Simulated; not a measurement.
# ScAl: phonon dispersion

ScAl (space group Pm3̄m, No. 221); a = 3.344 Å. Frequencies computed with PBEsol by linear response on a 4 × 4 × 4 mesh of wavevectors, at the computed lattice constants. Acoustic and optical branches have colours of their own. The density of states is smoothed a little.

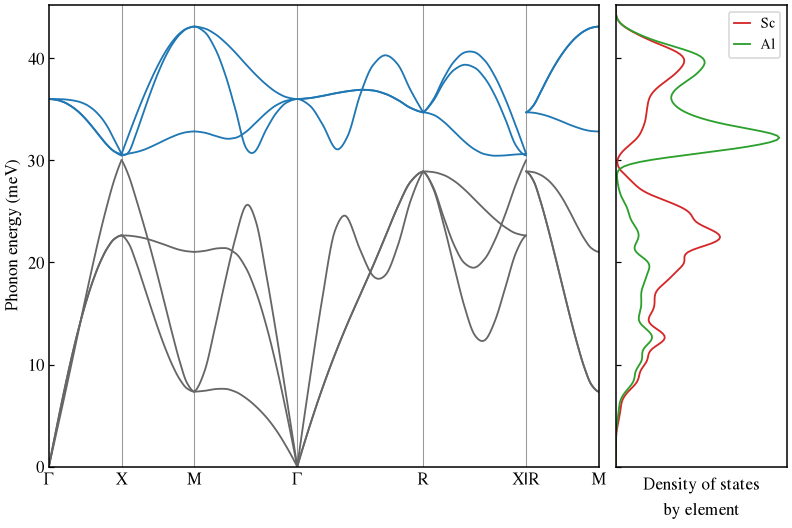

The primitive cell holds two atoms, which makes six branches: three acoustic ones and three optical ones. The highest frequency on these lines is 43.1 meV, at M. Half of the modes lie below 29.3 meV.

```
point                 frequencies (meV)
    Γ               0.0 (3×), 36.0 (3×)
    X  22.7 (2×), 30.0, 30.5, 30.6 (2×)
    M   7.3 (2×), 21.0, 32.8, 43.1 (2×)
    R              28.9 (3×), 34.7 (3×)
```

The run says nothing on whether this crystal structure is the stable one.

Run time: 2.4 min on 4 threads of Arm Neoverse V2, shared host (DFPT phonons, PBEsol, ScAl, 2 atoms, k-mesh 12×12×12, cutoff 420 eV, q-mesh 4×4×4).
